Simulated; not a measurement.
## ZnO: single-point calculation

The run: single-point calculation of ZnO (P6₃mc, 4 atoms in the cell). Method and program: DFT PBE, scalar-relativistic, plane waves, PAW, PAW set soft_1, no spin polarisation.

The structure derives from an entry of the Crystallography Open Database. Figures and captions count atoms from 1; the log counts them from 0 in places.

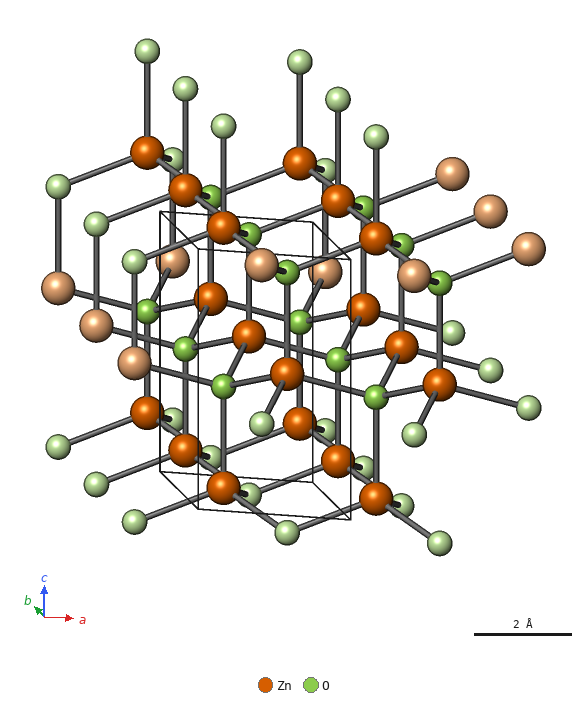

*The structure as given in the input (ball-and-stick view of the cell of the calculation, repeated 2 × 3 × 1, seen slightly off an axis; neighbours outside the cell are drawn fainter).*

Input
```yaml
crystal:
  lattice:
    - [3.2797238684, 0.0, 0.0]
    - [-1.6398619342, 2.8403241874, 0.0]
    - [0.0, 0.0, 5.5409991699]
  atoms:
    - { symbol: Zn, position: [0.3333333333, 0.6666666667, -0.0005384615] }
    - { symbol: Zn, position: [0.6666666667, 0.3333333333, 0.4994615385] }
    - { symbol: O, position: [0.3333333333, 0.6666666667, 0.3888733766] }
    - { symbol: O, position: [0.6666666667, 0.3333333333, 0.8888733766] }
basis:
  ecutwfc: 520.0
kpoints:
  mp_grid: { grid: [9, 9, 6] }
hamiltonian:
  xc: pbe
  pseudopotentials: { kind: paw, paw: { folder: soft_1 } }
scf:
  occupations: { method: gaussian, width: 0.05 }
output:
  forces: true
  stress: true
  eigenvalues: true
  write_density: true
  write_potential: true
  elf: true
  volumetric_format: npy
```

Run on 1 thread of Arm Neoverse N1, 98 GiB of memory available, shared host.

Run as:
```bash
dft run input.yaml --threads 1 --pin off --max-ram 2048MiB --backend cpu --events-out ev --progress --plain --runs-dir out
```

The program's output
```
Engine: dft, aarch64-unknown-linux-gnu
Pseudopotentials: kind: paw
Pseudopotential: Zn, paw, valence charge 12, recommended cutoff 420 eV (normal), [file]
Pseudopotential: O, paw, valence charge 6, recommended cutoff 420 eV (normal), [file]
Functional definition: PBE
  parameter kappa = 0.804
  parameter beta = 0.06672455060314922
  exchange = pbe_x(kappa = kappa, mu = beta*pi^2/3)
  correlation = pbe_c(beta = beta)
Crystal: 4 atoms, lattice volume = 51.617 Å³
Basis set: ecut = 520 eV, 1353 PW (Γ), exchange–correlation on 50×50×90 points (8 copies of the dense FFT grid, shifted against one another)
Bands: 22, of which v1, the nominal top of the filled ones, is band 18 counted from 1 (17 counted from 0)
Symmetry: 12 space group operations
Space group: P63mc (ITA 186), of the structure as read, at distance tolerance 3.7e-5 Å
k-points: 48 of 486 (time reversal used)
Non-local potential: Zn, projectors of the file, l = 0: 2, l = 1: 2, l = 2: 3, l = 3: 1
Non-local potential: O, projectors of the file, l = 0: 2, l = 1: 2, l = 2: 1
PAW form: soft (Blöchl's): semilocal exchange-correlation on the pseudo side does not see the compensation charge
PAW one-centre angular grid: Zn, 590 points (default); XC on 64 Gauss nodes
PAW one-centre angular grid: O, 110 points (default); XC on 64 Gauss nodes
Initial density: superposition of atomic densities (chi_scale 0.1, normalization cell, long waves kept (reshape's long-wave potential 0.00 eV rms))
Initial wavefunctions: pseudopotential atomic-orbital guess
Functional: x = pbe(κ = 0.804, μ = 0.2195149727645171), c = pbe(β = 0.06672455060314922)
SCF iter   1: F=—  HF=-7774.577224 eV  |F-HF|=—  |Δ(HF+E_count)|=         —  Δρ=1.08e-1  dr2=3.18e0  ethr=3.10e-3  ⟨swp⟩=6.0  Hψ=5176  notcnv=0
preconditioner: auto → Resta (q_TF=auto, 2.569 Å⁻¹)  ε∞=6.4  [insulator: Δε(μ)=0.953 eV  Ē_g=13.404 eV  σ=0.050 eV  W_gap=1.00  n_scr=22 (ndim 8)  ℏωp=31.0 eV  f_vac=0.004  D(μ)=0.00/eV (n_scr^D=0)  ε∞_Penn≈6.4]
SCF iter   2: F=—  HF=-7773.721855 eV  |F-HF|=—  |Δ(HF+E_count)|=   8.55e-1  Δρ=2.36e-2  dr2=2.22e-1  ethr=3.10e-3  ⟨swp⟩=2.5  Hψ=2437  notcnv=0
SCF iter   3: F=—  HF=-7773.607121 eV  |F-HF|=—  |Δ(HF+E_count)|=   1.15e-1  Δρ=1.75e-2  dr2=1.39e-1  ethr=6.18e-4  ⟨swp⟩=2.0  Hψ=2400  notcnv=0
SCF iter   4: F=—  HF=-7773.601947 eV  |F-HF|=—  |Δ(HF+E_count)|=   5.17e-3  Δρ=7.73e-3  dr2=1.99e-2  ethr=3.86e-4  ⟨swp⟩=2.0  Hψ=2016  notcnv=0
SCF iter   5: F=—  HF=-7773.614532 eV  |F-HF|=—  |Δ(HF+E_count)|=   1.26e-2  Δρ=2.02e-3  dr2=2.89e-3  ethr=5.53e-5  ⟨swp⟩=2.0  Hψ=2400  notcnv=0
SCF iter   6: F=—  HF=-7773.615026 eV  |F-HF|=—  |Δ(HF+E_count)|=   4.94e-4  Δρ=9.24e-4  dr2=2.94e-4  ethr=8.03e-6  ⟨swp⟩=2.2  Hψ=1882  notcnv=0
SCF iter   7: F=—  HF=-7773.615272 eV  |F-HF|=—  |Δ(HF+E_count)|=   2.46e-4  Δρ=2.00e-4  dr2=1.09e-5  ethr=8.18e-7  ⟨swp⟩=2.0  Hψ=1758  notcnv=0
SCF iter   8: F=—  HF=-7773.615289 eV  |F-HF|=—  |Δ(HF+E_count)|=   1.65e-5  Δρ=3.16e-5  dr2=6.33e-7  ethr=3.02e-8  ⟨swp⟩=2.0  Hψ=1830  notcnv=0
SCF iter   9: F=-7773.615290 eV  HF=-7773.615290 eV  |F-HF|=2.56e-8  |Δ(HF+E_count)|=   1.29e-6  Δρ=4.80e-6  dr2=1.42e-8  ethr=2.78e-10  ⟨swp⟩=11.0  Hψ=9170  notcnv=0
SCF 1 converged in 9 iterations: F = -7773.615290 eV  dr2 = 1.42e-8
  greatest PAW one-centre occupation: 0.987 electrons in one spin orbital (limit 2), on the Zn atom at site 1 (counted from 0), in its partial waves of l = 2
```

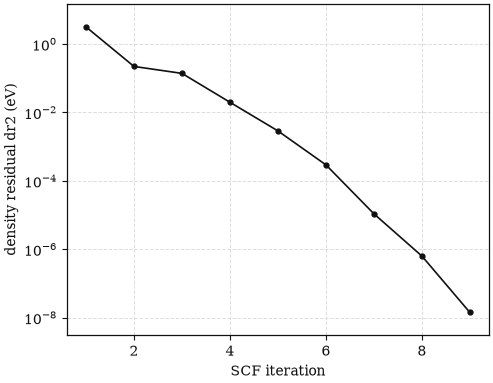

*Convergence of the self-consistent field: density residual dr2 against the SCF iteration.*

The residual falls at every step.

```
SCF converged after 9 iterations
Free energy (F): -7773.615290 eV
Harris-Foulkes:  -7773.615290 eV  (|F-HF|=2.56e-8)
Internal energy: -7773.615290 eV  (E = F + TS)
E sigma→0 (E₀):  -7773.615290 eV
Fermi energy:    6.404191 eV
--- Per-component energies (eV) ---
  E_band       = 30.385884
  E_kinetic    = 624.909722
  E_local      = -4570.139678  (includes V_loc(G=0)·N_el)
  E_nonlocal   = 1757.669160
  E_hartree    = 1717.782467
  E_xc         = -296.853966
  E_vxc        = -280.545936  (∫ρ·V_xc dr)
  E_paw        = -4127.107946  (= ΣΔE_a)
  E_vpaw       = -937.072471  (= ΣTr[D̂ρ^β])
  E_aug_tail   = 0.000640  (compensation charges beyond the density's cutoff)
  E_ewald      = -2879.875689
  E_smearing   = -0.000000  (= −TS)
  E_closure    = -0.000000  (closes the sum)
  Σ components = -7773.615290   (vs F -7773.615290, Δ=0.00e0)
--- Forces (eV/Å), atoms counted from 1 ---
  atom   1  Zn    -0.00000000     0.00000000     0.33247266
  atom   2  Zn     0.00000000    -0.00000000     0.33247266
  atom   3  O     -0.00000000    -0.00000000    -0.33249361
  atom   4  O      0.00000000     0.00000000    -0.33249361
  max |Σ_I F_I| component: 4.19e-5 eV/Å
--- Stress (GPa, compression-positive) ---
       -1.300849       0.000000       0.000000
        0.000000      -1.300849      -0.000000
        0.000000       0.000000      -9.925005
  P = ⅓ Tr σ = -4.1756 GPa (-41.756 kbar)
--- Band table (eV; the first three rows and the last of 48) ---
  k-point 0: bands = ["-11.4818", "-10.9406", "0.5713", "0.5713", "0.6875", "0.6875", "0.7594", "0.9334", "1.6158", "1.6158", "1.7544", "1.7544", "2.1528", "5.5453", "5.5453", "5.8335", "6.0850", "6.0850", "6.7207", "11.0078", "13.5573", "18.7139"]
  k-point 1: bands = ["-11.4473", "-10.9787", "0.5763", "0.5763", "0.6767", "0.6767", "0.7313", "0.8265", "1.6276", "1.6276", "1.7478", "1.7478", "2.4224", "5.2934", "5.5819", "5.5819", "6.0493", "6.0493", "7.3270", "10.7494", "13.7946", "17.9852"]
  k-point 2: bands = ["-11.3517", "-11.0813", "0.5918", "0.5918", "0.6496", "0.6496", "0.6710", "0.6841", "1.6581", "1.6581", "1.7277", "1.7277", "3.0229", "4.5168", "5.6814", "5.6814", "5.9514", "5.9514", "8.2702", "10.0984", "14.4290", "16.6392"]
  k-point 47: bands = ["-10.7274", "-10.7274", "0.8372", "0.8372", "0.8515", "0.8515", "1.3240", "1.3240", "1.6123", "1.6123", "2.0555", "2.0555", "2.4260", "2.4260", "3.4656", "3.4656", "4.8784", "4.8784", "13.3434", "13.3434", "14.0359", "14.0359"]
```

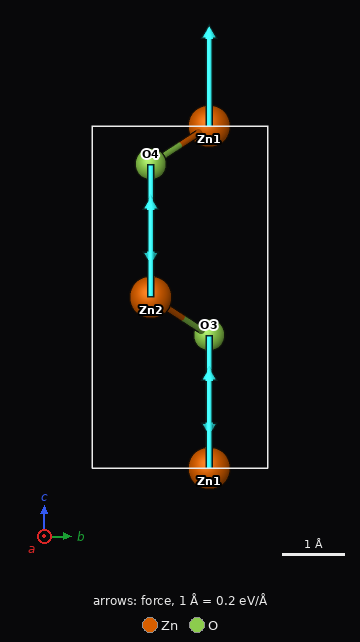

*Forces on the atoms as teal arrows (ball-and-stick view of the cell of the calculation, along the a axis; atoms are numbered from 1 in the order of the input).*

The largest act on O3, O4 (0.33 eV/Å); Zn1, Zn2 (0.33 eV/Å). The geometry is not a stationary point of this energy.

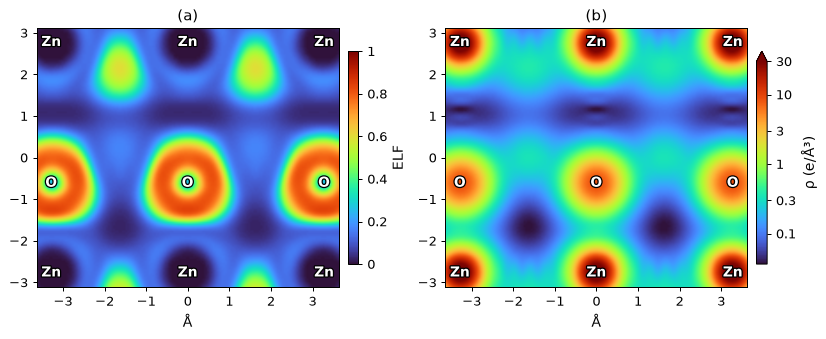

*(a) ELF; (b) valence pseudo-density on the (100) plane of the conventional cell.*

The section cuts through Zn and O sites. Zn–O (2.16 Å): ρ at the midpoint is about 0.41 e/Å³; the ELF is about 0.20 at the midpoint. Away from the nuclei the density in this plane falls to 0.04 e/Å³ at its lowest. Core electrons are frozen (PAW), so the fields are smoothed inside the atomic spheres.

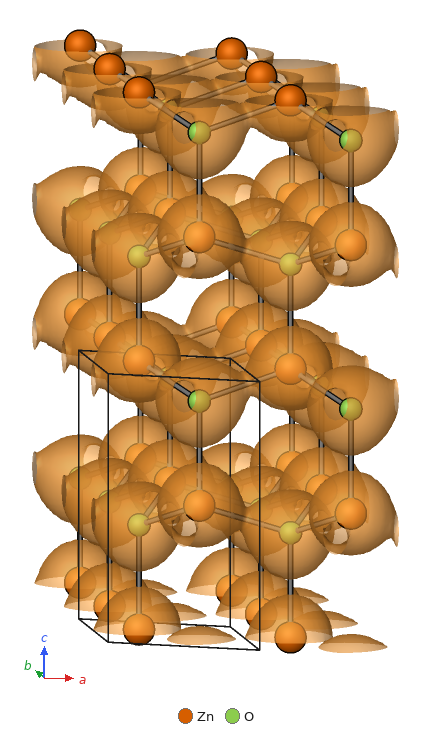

*Isosurface of the valence charge density (pseudo) at 0.5 e/Å³ (orange), seen slightly off an axis. Sticks mark near contacts. The outline is the cell set on symmetry axes.*

At this value the density is joined into sheets; it holds about 85 % of the electrons treated as valence. It is pinched off along the Zn–O (2.16 Å) contacts. On the grid the lowest density along these lines, outside the cores, is 0.57 e/Å³ (Zn–O, 1.99 Å) and 0.41 e/Å³ (Zn–O, 2.16 Å).

Summary

| quantity | value |
| --- | --- |
| outcome | converged |
| space group (tolerance 0.01 Å) | P6₃mc (186) |
| electrons treated | 36 |
| free energy | −7773.6153 eV |
| Fermi energy | 6.404 eV |
| gap on the k-point mesh | 0.64 eV |
| pressure | −4.18 GPa |
| largest force (length of the vector) | 0.332 eV/Å |
| wall time | 22 s |
| peak memory | 0.36 GiB |
